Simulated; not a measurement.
# MnGa₂S₄: which moments are parallel?

MnGa₂S₄, tetragonal, space group I4̄ (No. 82). Collinear spins, PBEsol+U. Arrows show the moments; their direction in space is only a way to draw them. Other atoms are drawn small. Thin lines mark a cell that repeats in the calculation.

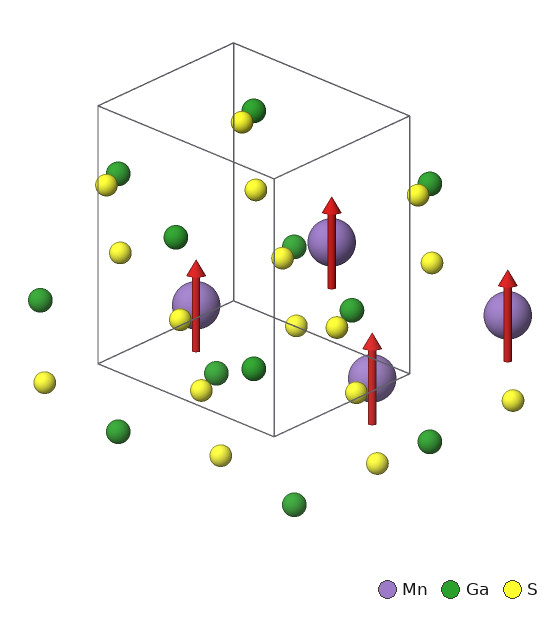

The Mn atoms carry 4.28 μB each, as the program attributes them to the atoms. The cell that ran holds one such atom, so the moments of all Mn atoms are parallel by construction. One run doesn't tell whether another order has a lower energy.

Measured cost: 2.1 min on 4 threads of Arm Neoverse V1, shared host (SCF, PBEsol+U, spin-polarised, MnGa2S4, 7 atoms, k-mesh 8×8×8, cutoff 420 eV).
